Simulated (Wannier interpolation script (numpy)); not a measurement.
# Au: spin Hall effect against filling

Gold (Au) (space group Fm3̄m, No. 225), a = 4.070 Å. Bands with spin–orbit coupling from PBEsol in Quantum ESPRESSO were turned into Wannier functions on 6 × 6 × 6 k-points and interpolated to 132 × 132 × 132 for the sum, with Fermi occupations at 300 K. σ^z_xy is the flow along x of spin along z, driven by a field along y. Values are in (ħ/e) S/cm and double in the other common unit, ħ/2e. In this cubic crystal one number holds for every such set of perpendicular axes, up to the sign.

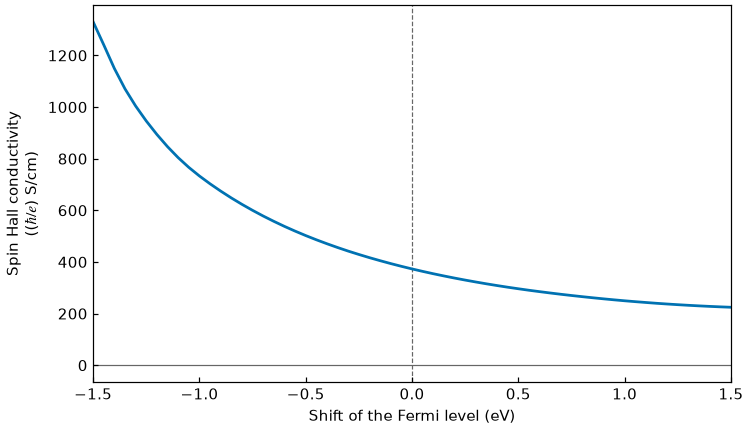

The spin Hall conductivity of the neutral crystal, at zero shift, is 373 (ħ/e) S/cm. Within 0.1 eV to either side it stays between 354 and 394 (ħ/e) S/cm. Over the range shown the sign stays the same. The curve lies farthest from zero at −1.50 eV, the edge of the range, with 1330 (ħ/e) S/cm. The unnamed code, with its own potentials, gives 378 (ħ/e) S/cm for the same cell. Across the transition series the intrinsic value tends to be negative up to about half filling of the d shell and positive beyond. Au, with 11 valence electrons, follows that rule. Moving along the axis means filling or emptying the same bands, so it only hints at what an alloy would do. Impurity scattering (skew scattering, side jump) isn't included.

Unless a measurement is named, the values are calculated.

Measured cost of this study's runs, whether or not they are used above (PBEsol, spin-orbit, Au, 1 atom, cutoff 884.4 eV), on shared hosts:

| program | run | k-mesh | hardware | wall time |
| --- | --- | --- | --- | --- |
| Quantum ESPRESSO's pw.x | SCF | 9×9×9 | 2 MPI ranks of Intel Xeon 6975P-C (Granite Rapids) | 11 s |
| Quantum ESPRESSO's pw.x | states at fixed density | 6×6×6 | 2 MPI ranks of Intel Xeon 6975P-C (Granite Rapids) | 70 s |
| Wannier interpolation script | sums over meshes up to 132×132×132 | 6×6×6 | 2 threads of Intel Xeon 6975P-C (Granite Rapids) | 78 s |

Each time is that of one step. Some steps read the files of earlier runs, which need not all be listed here.
